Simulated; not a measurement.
Input

```
crystal:
  lattice:
    - [-5.5004980758, 5.5004980758, 0.0]
    - [0.0, 5.5004980758, -5.5004980758]
    - [-5.5004980758, 0.0, -5.5004980758]
  atoms:
    - { symbol: Si, position: [0.1264522033, 0.1264522033, 0.6206433901] }
    - { symbol: Si, position: [0.0, 0.5, 0.0] }
    - { symbol: Si, position: [0.5, 0.0, 0.5] }
    - { symbol: Si, position: [0.0, 0.5, 0.5] }
    - { symbol: Si, position: [0.5, 0.0, 0.0] }
    - { symbol: Si, position: [0.0, 0.0, 0.5] }
    - { symbol: Si, position: [0.6264522033, 0.6264522033, 0.1206433901] }
    - { symbol: Si, position: [0.6264522033, 0.6264522033, 0.6264522033] }
    - { symbol: Si, position: [0.1264522033, 0.1264522033, 0.1264522033] }
    - { symbol: Si, position: [0.6264522033, 0.1206433901, 0.6264522033] }
    - { symbol: Si, position: [0.1264522033, 0.6206433901, 0.1264522033] }
    - { symbol: Si, position: [0.1206433901, 0.6264522033, 0.6264522033] }
    - { symbol: Si, position: [0.6206433901, 0.1264522033, 0.1264522033] }
    - { symbol: Ge, position: [0.0, 0.0, 0.0] }
    - { symbol: Ge, position: [0.5, 0.5, 0.5] }
basis:
  ecutwfc: 420
kpoints:
  mp_grid: { grid: [4, 4, 4] }
hamiltonian:
  xc: pbe
  pseudopotentials: { kind: paw, paw: { folder: soft_1 } }
scf:
  occupations: { method: gaussian, width: 0.05 }
output:
  forces: true
  stress: true
  eigenvalues: true
  write_density: true
  write_potential: true
  elf: true
  volumetric_format: npy
```

Launched as:

```sh
dft run input.yaml --threads 4 --pin off --max-ram 8192MiB --backend cpu --events-out ev --progress --plain --runs-dir out
```

A point of a scan over the structure, not its minimum; changed on purpose from its base cell (Si vacancy; atom 7 moved 1.000 of the way to it and +0.000 A across, host rigid); PAW files of the earlier set (soft_1).

Method: DFT PBE, scalar-relativistic, plane waves, PAW.

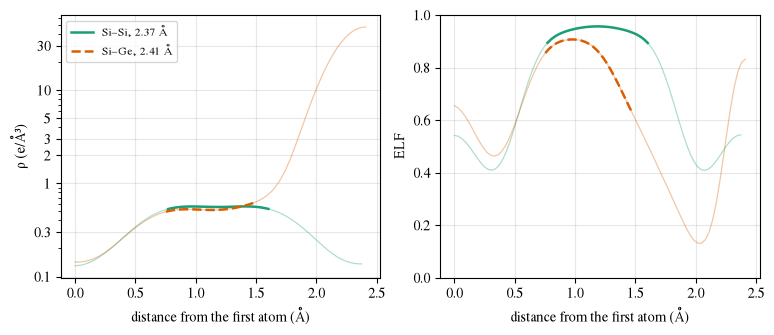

Si$_{13}$Ge$_{2}$ (cell with a defect). Valence pseudo-density and electron localisation function along straight lines between neighbouring atoms. Thin, pale parts lie inside the atomic spheres.

In a PAW calculation such maps are meaningful between the atoms, not at the nuclei.

Q: Compare the contacts.

A: Si–Si (2.37 Å): the density is about 0.56 e/Å³ at the midpoint; the ELF peaks at about 0.95 between the atoms.
Si–Ge (2.41 Å): the density is about 0.52 e/Å³ at the midpoint; the ELF peaks at about 0.90 between the atoms.

Run time: a run of the PBE single point behind this (15 atoms in its input) needed 8.5 s (wall time) on 4 threads of Arm Neoverse V1, with a peak memory of 0.8 GiB. The machine was shared, and the program was a development build.
